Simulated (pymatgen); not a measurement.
# X-ray and neutron powder patterns of SrO₂

SrO₂ (space group Pnma, No. 62), a = 8.511 Å, b = 4.947 Å and c = 4.724 Å (computed by DFT). Both patterns were computed from this one structure by kinematic theory, for Cu Kα₁ radiation (1.5406 Å) and neutrons of 1 Å (nuclear scattering alone). The axis Q = 4π sin θ/λ doesn’t depend on the wavelength, so lines of the same planes stand at the same place.

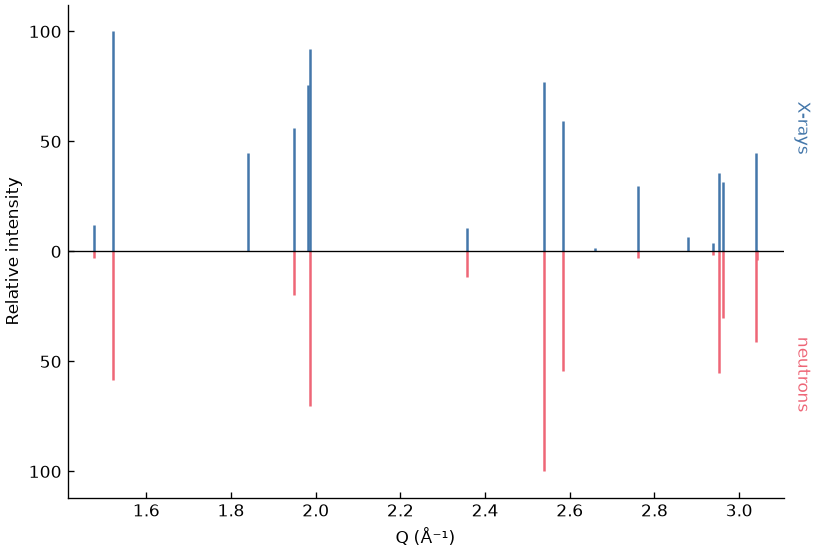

In the range that both cover, (101) (d = 4.131 Å) is the strongest line with X-rays and (020) (d = 2.474 Å) with neutrons. (101) goes from 100 % with X-rays to 59 % with neutrons. X-rays scatter from electrons, so Sr with 38 of them outweighs O with 8, and the atoms' scattering falls off towards high Q. Neutrons scatter from nuclei, without such a fall-off, and with scattering lengths that have nothing to do with the number of electrons: 7.0 fm for Sr and 5.8 fm for O. The X-ray pattern was computed with the atoms at rest, the neutron pattern with B factors of 0.5 to 0.6 Å². Both patterns are scaled to their strongest line in the range shown; lines under about 0.5 % are missing. The structure is taken as given: this run doesn't tell whether it is the form that the compound takes at room conditions.

Measured cost of the runs behind these results (pymatgen, SrO2), all on 1 thread of Arm Neoverse V1, shared host:

| run | wall time |
| --- | --- |
| X-ray powder pattern | 1.5 s |
| neutron powder pattern | 1.5 s |
